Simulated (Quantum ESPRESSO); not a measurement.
# Monolayer InSe: surface electronic structure, part 4 of 6

Wanted: the bands by layer, the work function or ionisation potential, and valence spectra of monolayer InSe.

What experiments report for this system:
- Band energy, splitting at Gamma between upper valence band v and v1 (±3/2): 300 meV (micro-ARPES; exfoliated monolayer under graphene; 100 K; Graphene-covered monolayer; large uncertainty). “Indirect to direct gap crossover in two-dimensional InSe revealed by ARPES”, 2019, arxiv:1901.06943.

Quantum ESPRESSO 7.5; DFT, PBEsol, plane waves, ultrasoft GBRV pseudopotentials, scalar-relativistic (the session's first sound run).

So far, gap on the k-mesh (eV): step 2 (the crystal that the slab is cut from) 0.323.

## (6) Bands by layer

The bands are solved at chosen points on the fixed potential, and their plane-wave coefficients give each state's share by layer.

bands.in

```
&control
  calculation = 'bands'
  prefix = 'pes'
  outdir = './tmp'
  pseudo_dir = './pp'
  verbosity = 'high'
/
&system
  ibrav = 0
  nat = 4
  ntyp = 2
  ecutwfc = 40.0
  ecutrho = 200.0
  occupations = 'smearing'
  nbnd = 27
  smearing = 'fd'
  degauss = 0.00147
/
&electrons
  conv_thr = 2.4e-08
  mixing_beta = 0.3
  electron_maxstep = 120
  mixing_mode = 'local-TF'
  diago_full_acc = .true.
/
ATOMIC_SPECIES
Se 78.9710 se_pbesol_v1.uspp.F.UPF
In 114.8180 in_pbesol_v1.4.uspp.F.UPF
CELL_PARAMETERS angstrom
 3.999999720 0.000000000 0.000000000
 -1.999999860 3.464099750 0.000000000
 0.000000000 0.000000000 20.357710560
ATOMIC_POSITIONS crystal
Se 0.333333330 0.666666670 0.630373120
In 0.666666670 0.333333330 0.567715500
In 0.666666670 0.333333330 0.432348150
Se 0.333333330 0.666666670 0.369729060
K_POINTS crystal
48
 0.33333333 0.33333333 0.00000000 1
 0.31666667 0.31666667 0.00000000 1
 0.30000000 0.30000000 0.00000000 1
 0.28333333 0.28333333 0.00000000 1
 0.26666667 0.26666667 0.00000000 1
 0.25000000 0.25000000 0.00000000 1
 ! [... 40 more points ...]
 0.36666667 0.26666667 0.00000000 1
 0.35000000 0.30000000 0.00000000 1
```

The run is started by

```console
OMP_NUM_THREADS=1 mpirun -n 4 pw.x -nk 4 -in bands.in > bands.out
```

The log of the run:

```text
[banner, memory and clock lines left out]
Program PWSCF v.7.5 starts

          URL

     Atomic positions and unit cell read from directory:
     ./tmp/pes.save/

     Message from routine setup:
     using ibrav=0 with symmetry is DISCOURAGED, use correct ibrav instead

     G-vector sticks info

     bravais-lattice index     =            0
     lattice parameter (alat)  =       7.5589  a.u.
     unit-cell volume          =    1903.6008 (a.u.)^3
     number of atoms/cell      =            4
     number of atomic types    =            2
     number of electrons       =        38.00
     number of Kohn-Sham states=           27
     kinetic-energy cutoff     =      40.0000  Ry
     charge density cutoff     =     200.0000  Ry
     Exchange-correlation= SLA  PW   PSX  PSC
                           (   1   4  10   8   0   0   0)

     celldm(1)=   7.558904  celldm(2)=   0.000000  celldm(3)=   0.000000
     celldm(4)=   0.000000  celldm(5)=   0.000000  celldm(6)=   0.000000

     crystal axes: (cart. coord. in units of alat)
               a(1) = (   1.000000   0.000000   0.000000 )
               a(2) = (  -0.500000   0.866025   0.000000 )
               a(3) = (   0.000000   0.000000   5.089428 )

     reciprocal axes: (cart. coord. in units 2 pi/alat)
               b(1) = (  1.000000  0.577351 -0.000000 )
               b(2) = (  0.000000  1.154701  0.000000 )
               b(3) = (  0.000000 -0.000000  0.196486 )

     PseudoPot. # 1 for Se read from file:
     ./pp/se_pbesol_v1.uspp.F.UPF
     Pseudo is Ultrasoft + core correction, Zval =  6.0
     Generated by new atomic code, or converted to UPF format
     Using radial grid of  877 points,  6 beta functions with:
                l(1) =   0
                l(2) =   0
                l(3) =   1
                l(4) =   1
                l(5) =   2
                l(6) =   2
     Q(r) pseudized with  8 coefficients,  rinner =    1.300   1.300   1.300
                                                       1.300   1.300

     PseudoPot. # 2 for In read from file:
     ./pp/in_pbesol_v1.4.uspp.F.UPF
     Pseudo is Ultrasoft + core correction, Zval = 13.0
     Generated by new atomic code, or converted to UPF format
     Using radial grid of  889 points,  6 beta functions with:
                l(1) =   0
                l(2) =   0
                l(3) =   1
                l(4) =   1
                l(5) =   2
                l(6) =   2
     Q(r) pseudized with  6 coefficients,  rinner =    1.400   1.400   1.400
                                                       1.400   1.400

     atomic species   valence    mass     pseudopotential
     Se                6.00    78.97100     Se( 1.00)
     In               13.00   114.81800     In( 1.00)

      6 Sym. Ops. (no inversion) found

                                    s                        frac. trans.

      isym =  1     identity

 cryst.   s( 1) = (     1          0          0      )
                  (     0          1          0      )
                  (     0          0          1      )

 cart.    s( 1) = (  1.0000000  0.0000000  0.0000000 )
                  (  0.0000000  1.0000000  0.0000000 )
                  (  0.0000000  0.0000000  1.0000000 )

      isym =  2     120 deg rotation - cryst. axis [0,0,1]

 cryst.   s( 2) = (     0          1          0      )
                  (    -1         -1          0      )
                  (     0          0          1      )

 cart.    s( 2) = ( -0.5000000 -0.8660258  0.0000000 )
                  (  0.8660250 -0.5000000  0.0000000 )
                  (  0.0000000  0.0000000  1.0000000 )

      isym =  3     120 deg rotation - cryst. axis [0,0,-1]

 cryst.   s( 3) = (    -1         -1          0      )
                  (     1          0          0      )
                  (     0          0          1      )

 cart.    s( 3) = ( -0.5000000  0.8660258  0.0000000 )
                  ( -0.8660250 -0.5000000  0.0000000 )
                  (  0.0000000  0.0000000  1.0000000 )

      isym =  4     inv. 180 deg rotation - cart. axis [1,0,0]

 cryst.   s( 4) = (    -1          0          0      )
                  (     1          1          0      )
                  (     0          0          1      )

 cart.    s( 4) = ( -1.0000000  0.0000000  0.0000000 )
                  (  0.0000000  1.0000000  0.0000000 )
                  (  0.0000000  0.0000000  1.0000000 )

      isym =  5     inv. 180 deg rotation - cryst. axis [0,1,0]

 cryst.   s( 5) = (     1          1          0      )
                  (     0         -1          0      )
                  (     0          0          1      )

 cart.    s( 5) = (  0.5000000  0.8660258  0.0000000 )
                  (  0.8660250 -0.5000000  0.0000000 )
                  (  0.0000000  0.0000000  1.0000000 )

      isym =  6     inv. 180 deg rotation - cryst. axis [1,1,0]

 cryst.   s( 6) = (     0         -1          0      )
                  (    -1          0          0      )
                  (     0          0          1      )

 cart.    s( 6) = (  0.5000000 -0.8660258  0.0000000 )
                  ( -0.8660250 -0.5000000  0.0000000 )
                  (  0.0000000  0.0000000  1.0000000 )

   Cartesian axes

     site n.     atom                  positions (alat units)
         1        Se     tau(   1) = (  -0.0000000   0.5773500   3.2082386  )
         2        In     tau(   2) = (   0.5000000   0.2886750   2.8893472  )
         3        In     tau(   3) = (   0.5000000   0.2886750   2.2004048  )
         4        Se     tau(   4) = (  -0.0000000   0.5773500   1.8817094  )

   Crystallographic axes

     site n.     atom                  positions (cryst. coord.)
         1        Se     tau(   1) = (  0.3333333  0.6666667  0.6303731  )
         2        In     tau(   2) = (  0.6666667  0.3333333  0.5677155  )
         3        In     tau(   3) = (  0.6666667  0.3333333  0.4323481  )
         4        Se     tau(   4) = (  0.3333333  0.6666667  0.3697291  )

     number of k points=    48  Fermi-Dirac smearing, width (Ry)=  0.0015
                       cart. coord. in units 2pi/alat
        k(    1) = (   0.3333333   0.5773505   0.0000000), wk =   0.0416667
        k(    2) = (   0.3166667   0.5484830   0.0000000), wk =   0.0416667
        k(    3) = (   0.3000000   0.5196155   0.0000000), wk =   0.0416667
        k(    4) = (   0.2833333   0.4907480   0.0000000), wk =   0.0416667
        k(    5) = (   0.2666667   0.4618804   0.0000000), wk =   0.0416667
        k(    6) = (   0.2500000   0.4330129   0.0000000), wk =   0.0416667
        k(    7) = (   0.2333333   0.4041454   0.0000000), wk =   0.0416667
        k(    8) = (   0.2166667   0.3752779   0.0000000), wk =   0.0416667
        k(    9) = (   0.2000000   0.3464103   0.0000000), wk =   0.0416667
        k(   10) = (   0.1833333   0.3175428   0.0000000), wk =   0.0416667
        k(   11) = (   0.1666667   0.2886753   0.0000000), wk =   0.0416667
        k(   12) = (   0.1500000   0.2598077   0.0000000), wk =   0.0416667
        k(   13) = (   0.1333333   0.2309402   0.0000000), wk =   0.0416667
        k(   14) = (   0.1166667   0.2020727   0.0000000), wk =   0.0416667
        k(   15) = (   0.1000000   0.1732052   0.0000000), wk =   0.0416667
        k(   16) = (   0.0833333   0.1443376   0.0000000), wk =   0.0416667
[...]
cryst. coord.
[...]
k(   41) = (   0.4666667   0.0666667   0.0000000), wk =   0.0416667
        k(   42) = (   0.4500000   0.1000000   0.0000000), wk =   0.0416667
        k(   43) = (   0.4333333   0.1333333   0.0000000), wk =   0.0416667
        k(   44) = (   0.4166667   0.1666667   0.0000000), wk =   0.0416667
        k(   45) = (   0.4000000   0.2000000   0.0000000), wk =   0.0416667
        k(   46) = (   0.3833333   0.2333333   0.0000000), wk =   0.0416667
        k(   47) = (   0.3666667   0.2666667   0.0000000), wk =   0.0416667
        k(   48) = (   0.3500000   0.3000000   0.0000000), wk =   0.0416667

     Dense  grid:    90569 G-vectors     FFT dimensions: (  36,  36, 180)

     Smooth grid:    65075 G-vectors     FFT dimensions: (  32,  32, 160)

     Dynamical RAM for                 wfc:       3.35 MB

     Dynamical RAM for     wfc (w. buffer):       3.35 MB

     Dynamical RAM for           str. fact:       2.76 MB

     Dynamical RAM for           local pot:       0.00 MB

     Dynamical RAM for          nlocal pot:       8.93 MB

     Dynamical RAM for                qrad:       2.27 MB

     Dynamical RAM for          rho,v,vnew:       9.49 MB

     Dynamical RAM for           G-vectors:       5.68 MB

     Dynamical RAM for          h,s,v(r/c):       0.13 MB

     Dynamical RAM for          <psi|beta>:       0.03 MB

     Dynamical RAM for                 psi:       6.70 MB

     Dynamical RAM for                hpsi:       6.70 MB

     Dynamical RAM for                spsi:       6.70 MB

     Dynamical RAM for      wfcinit/wfcrot:       6.72 MB

     Dynamical RAM for           addusdens:      65.99 MB

     The potential is recalculated from file :
     ./tmp/pes.save/charge-density

     negative rho (up, down):  3.565E-04 0.000E+00
     Starting wfcs are   26 randomized atomic wfcs +    1 random wfcs

     Band Structure Calculation
     Davidson diagonalization with overlap

     Computing kpt #:     1  of    12 on this pool

     Computing kpt #:     2  of    12 on this pool

     Computing kpt #:     3  of    12 on this pool

     Computing kpt #:     4  of    12 on this pool

     Computing kpt #:     5  of    12 on this pool

     Computing kpt #:     6  of    12 on this pool

     Computing kpt #:     7  of    12 on this pool

     Computing kpt #:     8  of    12 on this pool

     Computing kpt #:     9  of    12 on this pool

     Computing kpt #:    10  of    12 on this pool

     Computing kpt #:    11  of    12 on this pool

     Computing kpt #:    12  of    12 on this pool

     ethr =  6.32E-11,  avg # of iterations = 67.3

     End of band structure calculation

          k = 0.3333 0.5774 0.0000 (  8094 PWs)   bands (ev):

   -15.4052 -15.3027 -15.2187 -15.0968 -14.9707 -14.9258 -14.9115 -14.8164
   -14.8113 -14.6000 -12.5346 -12.4589  -6.7923  -5.9932  -4.4785  -4.1326
    -3.0616  -2.5665  -2.3917   1.2536   1.9691   2.7858   3.7850   5.2255
     6.3273   6.3528   6.7913

          k = 0.3167 0.5485 0.0000 (  8092 PWs)   bands (ev):

   -15.4049 -15.3021 -15.2187 -15.0964 -14.9715 -14.9250 -14.9114 -14.8185
   -14.8091 -14.6002 -12.5410 -12.4647  -6.7933  -5.9931  -4.4549  -4.1076
    -3.0899  -2.5719  -2.3671   1.2704   1.9616   2.7852   3.8004   5.1764
     6.1253   6.4328   6.7639

          k = 0.3000 0.5196 0.0000 (  8082 PWs)   bands (ev):

   -15.4035 -15.3000 -15.2190 -15.0952 -14.9734 -14.9235 -14.9114 -14.8219
   -14.8057 -14.6009 -12.5612 -12.4833  -6.7925  -5.9867  -4.3866  -4.0372
    -3.1709  -2.5891  -2.2948   1.3201   1.9455   2.7812   3.8437   5.0614
     5.8916   6.3668   6.6970

          k = 0.2833 0.4907 0.0000 (  8098 PWs)   bands (ev):

   -15.4007 -15.2962 -15.2194 -15.0933 -14.9758 -14.9217 -14.9117 -14.8252
   -14.8024 -14.6023 -12.5967 -12.5160  -6.7845  -5.9655  -4.2788  -3.9293
    -3.2858  -2.6185  -2.1892   1.3977   1.9298   2.7734   3.9059   4.9182
     5.6426   6.2765   6.6074

          k = 0.2667 0.4619 0.0000 (  8110 PWs)   bands (ev):

   -15.3961 -15.2904 -15.2200 -15.0909 -14.9783 -14.9204 -14.9125 -14.8282
   -14.7993 -14.6045 -12.6476 -12.5632  -6.7654  -5.9224  -4.1379  -3.7918
    -3.4138  -2.6597  -2.0656   1.4951   1.9206   2.7661   3.9762   4.7682
     5.3883   6.2189   6.4935

          k = 0.2500 0.4330 0.0000 (  8122 PWs)   bands (ev):

   -15.3895 -15.2822 -15.2207 -15.0882 -14.9805 -14.9199 -14.9138 -14.8306
[...]
5.1409   6.2106   6.3405

          k = 0.2333 0.4041 0.0000 (  8094 PWs)   bands (ev):

[...]
4.9136   6.1423   6.2510

          k = 0.2167 0.3753 0.0000 (  8116 PWs)   bands (ev):

[...]
4.7244   5.9221   6.1869

          k = 0.2000 0.3464 0.0000 (  8140 PWs)   bands (ev):

[...]
4.6028   5.7009   6.0885

          k = 0.1833 0.3175 0.0000 (  8139 PWs)   bands (ev):

[...]
4.5727   5.4876   5.8565

          k = 0.1667 0.2887 0.0000 (  8143 PWs)   bands (ev):

[...]
4.6127   5.2860   5.6404

          k = 0.1500 0.2598 0.0000 (  8151 PWs)   bands (ev):

[...]
4.6874   5.0983   5.4446

          k = 0.1333 0.2309 0.0000 (  8161 PWs)   bands (ev):

[...]
4.7748   4.9260   5.2713

          k = 0.1167 0.2021 0.0000 (  8163 PWs)   bands (ev):

[...]
4.7706   4.8568   5.1268

          k = 0.1000 0.1732 0.0000 (  8167 PWs)   bands (ev):

[...]
4.6348   4.8947   5.0419

          k = 0.0833 0.1443 0.0000 (  8161 PWs)   bands (ev):

[...]
4.5212   4.8461   5.0583

[...]
k = 0.4667 0.3464 0.0000 (  8132 PWs)   bands (ev):

[...]
6.0385   6.0454   6.8134

          k = 0.4500 0.3753 0.0000 (  8152 PWs)   bands (ev):

[...]
5.7950   6.1501   6.8704

          k = 0.4333 0.4041 0.0000 (  8136 PWs)   bands (ev):

[...]
5.5601   6.2548   6.9109

          k = 0.4167 0.4330 0.0000 (  8120 PWs)   bands (ev):

[...]
5.3896   6.3597   6.9323

          k = 0.4000 0.4619 0.0000 (  8108 PWs)   bands (ev):

[...]
5.3435   6.4696   6.9089

          k = 0.3833 0.4907 0.0000 (  8098 PWs)   bands (ev):

[...]
-14.8011 -14.6011 -12.5767 -12.4976  -6.8218  -6.0260  -4.2791  -3.8965
    -3.1887  -2.6023  -2.2960   1.3603   1.8615   2.8366   3.8311   4.6799
     5.4681   6.5828   6.8292

          k = 0.3667 0.5196 0.0000 (  8080 PWs)   bands (ev):

   -15.4045 -15.3010 -15.2189 -15.0949 -14.9741 -14.9224 -14.9109 -14.8227
   -14.8050 -14.6005 -12.5551 -12.4778  -6.8044  -6.0060  -4.3855  -4.0261
    -3.1351  -2.5840  -2.3344   1.3105   1.9238   2.7996   3.8275   4.9692
     5.7359   6.6880   6.6998

          k = 0.3500 0.5485 0.0000 (  8094 PWs)   bands (ev):

   -15.4050 -15.3022 -15.2188 -15.0964 -14.9716 -14.9249 -14.9114 -14.8187
   -14.8090 -14.6002 -12.5402 -12.4640  -6.7948  -5.9956  -4.4547  -4.1061
    -3.0845  -2.5712  -2.3731   1.2694   1.9587   2.7875   3.7989   5.1624
     6.0625   6.5334   6.7636

     XML data file, pseudopotentials, collected wavefunctions

                                        0.00s GPU  (     922 calls)
```

It took 50 s on 4 MPI ranks of Intel Xeon Platinum 8488C (Sapphire Rapids), shared host.

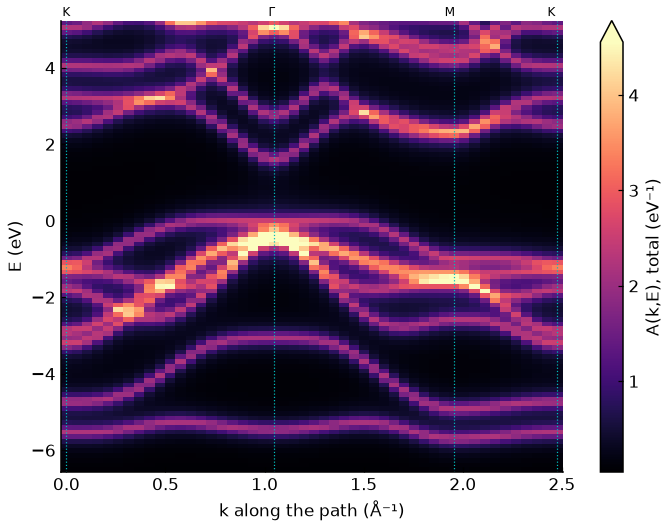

A(k,E), total over k along the path and E. Zero: valence-band maximum.

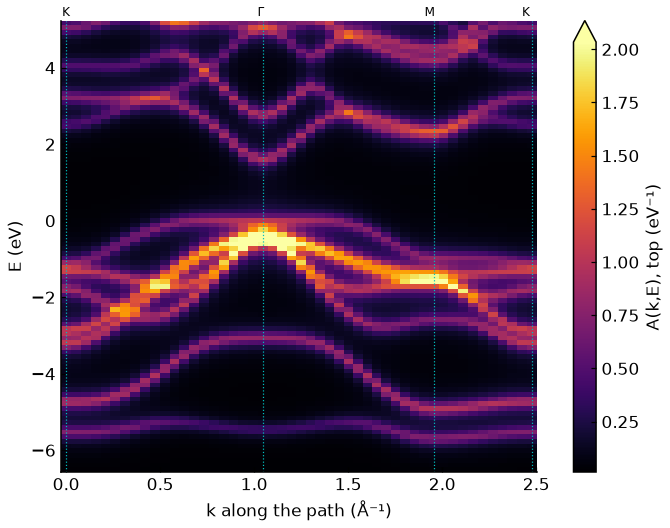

A(k,E), top over k along the path and E. Zero: valence-band maximum.

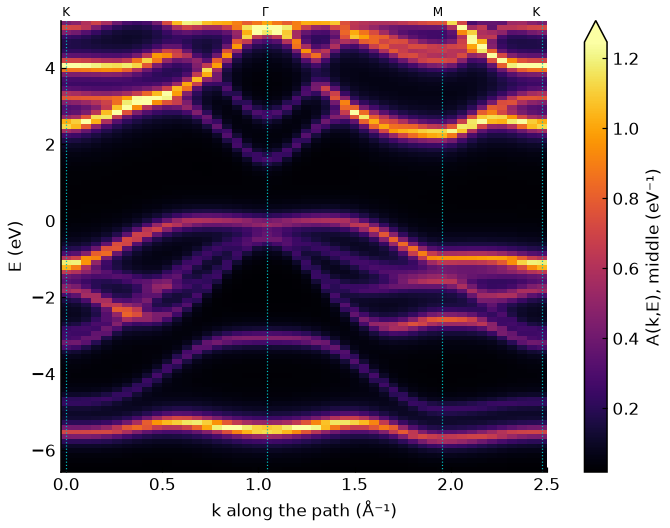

A(k,E), middle over k along the path and E. Zero: valence-band maximum.

Peaks of A(k,E) at the labelled points: for each region the eleven nearest the zero at most, each over 6 % of that point's highest, and the highest may be left out; weight and spread sum the levels within three half widths or 0.3 eV, so near peaks share levels. Peaks of the spectral function, the first 40 of 73 rows:

| point | weight on | E (eV) | A (1/eV) | weight near the peak | rms spread of levels (eV) |
| --- | --- | --- | --- | --- | --- |
| K | total | -5.53 | 2.221 | 1 | 0 |
| K | total | -4.73 | 2.244 | 1 | 0 |
| K | total | -3.21 | 2.547 | 2 | 0.173 |
| K | total | -2.89 | 2.559 | 2 | 0.173 |
| K | total | -1.79 | 2.48 | 1 | 0 |
| K | total | -1.25 | 3.359 | 2 | 0.087 |
| K | total | 2.51 | 2.254 | 1 | 0 |
| K | total | 3.23 | 2.31 | 1 | 0 |
| K | total | 4.05 | 2.272 | 1 | 0 |
| K | total | 5.05 | 2.217 | 1 | 0 |
| K | top | -5.53 | 0.728 | 0.323 | 0 |
| K | top | -4.73 | 0.984 | 0.443 | 0 |
| K | top | -3.21 | 1.046 | 0.857 | 0.173 |
| K | top | -2.89 | 1.131 | 0.857 | 0.173 |
| K | top | -1.79 | 0.92 | 0.371 | 0 |
| K | top | -1.29 | 1.219 | 0.665 | 0.084 |
| K | top | 2.51 | 0.479 | 0.206 | 0 |
| K | top | 3.23 | 0.731 | 0.324 | 0 |
| K | top | 4.05 | 0.488 | 0.207 | 0 |
| K | top | 5.05 | 0.706 | 0.32 | 0 |
| K | middle | -5.53 | 0.701 | 0.324 | 0 |
| K | middle | -4.73 | 0.242 | 0.099 | 0 |
| K | middle | -3.21 | 0.398 | 0.254 | 0.165 |
| K | middle | -2.89 | 0.272 | 0.254 | 0.165 |
| K | middle | -1.79 | 0.575 | 0.23 | 0 |
| K | middle | -1.13 | 1.245 | 0.641 | 0.068 |
| K | middle | 2.51 | 1.246 | 0.566 | 0 |
| K | middle | 3.23 | 0.786 | 0.324 | 0 |
| K | middle | 4.05 | 1.272 | 0.576 | 0 |
| K | middle | 5.05 | 0.71 | 0.316 | 0 |
| Γ | total | -5.47 | 2.143 | 1 | 0 |
| Γ | total | -3.07 | 2.166 | 1 | 0 |
| Γ | total | -0.45 | 8.21 | 5 | 0.153 |
| Γ | total | 1.61 | 2.239 | 1 | 0 |
| Γ | total | 2.77 | 2.218 | 1 | 0 |
| Γ | total | 5.03 | 4.61 | 2 | 0 |
| Γ | top | -5.47 | 0.392 | 0.181 | 0 |
| Γ | top | -3.07 | 0.824 | 0.38 | 0 |
| Γ | top | -0.45 | 3.871 | 2.284 | 0.143 |
| Γ | top | 1.61 | 0.957 | 0.428 | 0 |

States with weight above 0.08 nearest the zero at K of the zone, within the window kept, -5.7 to 5.2 eV (levels that the program groups as degenerate share a row):

| E (eV) | weight, total | weight, top | weight, middle |
| --- | --- | --- | --- |
| -4.73 | 1.00 | 0.44 | 0.10 |
| -3.22 | 1.00 | 0.41 | 0.16 |
| -2.87 | 1.00 | 0.45 | 0.09 |
| -1.80 | 1.00 | 0.37 | 0.23 |
| -1.30 | 1.00 | 0.43 | 0.12 |
| -1.13 | 1.00 | 0.23 | 0.52 |
| 2.52 | 1.00 | 0.21 | 0.57 |
| 3.23 | 1.00 | 0.32 | 0.32 |
| 4.05 | 1.00 | 0.21 | 0.58 |
| 5.05 | 1.00 | 0.32 | 0.32 |

States with weight above 0.08 nearest the zero at Γ of the zone, within the window kept, -5.7 to 5.2 eV (levels that the program groups as degenerate share a row):

| E (eV) | weight, total | weight, top | weight, middle |
| --- | --- | --- | --- |
| -5.47 | 1.00 | 0.18 | 0.61 |
| -3.06 | 1.00 | 0.38 | 0.21 |
| -0.49 | 2.00 | 0.91 | 0.10 |
| -0.41 | 2.00 | 0.99 | 0.07 |
| -0.08 | 1.00 | 0.38 | 0.23 |
| 1.61 | 1.00 | 0.43 | 0.12 |
| 2.77 | 1.00 | 0.43 | 0.14 |
| 5.04 | 2.00 | 0.55 | 0.83 |

States with weight above 0.08 nearest the zero at M of the zone, within the window kept, -5.7 to 5.2 eV (levels that the program groups as degenerate share a row):

| E (eV) | weight, total | weight, top | weight, middle |
| --- | --- | --- | --- |
| -4.92 | 1.00 | 0.44 | 0.10 |
| -2.59 | 1.00 | 0.30 | 0.36 |
| -1.58 | 1.00 | 0.44 | 0.10 |
| -1.58 | 1.00 | 0.42 | 0.14 |
| -1.39 | 1.00 | 0.47 | 0.06 |
| -0.98 | 1.00 | 0.28 | 0.42 |
| 2.27 | 1.00 | 0.29 | 0.40 |
| 2.36 | 1.00 | 0.38 | 0.21 |
| 4.18 | 1.00 | 0.34 | 0.28 |
| 4.50 | 1.00 | 0.36 | 0.27 |

[end of part 4 of 6]

[Logs are printed without paths, hosts, clocks, repeated set-up lines and the standing remarks that a program may print on its own settings, such as how far it seeks lower states.]

[Hosts, paths, dates, database ids (printed as entryN), source tags and the programs' standing remarks are cut or masked in the printed files.]

[Maps of the electrostatic potential energy from the unnamed code leave out the sawtooth potential of an applied field or a dipole correction, so their vacuum need not be flat; work functions include it.]
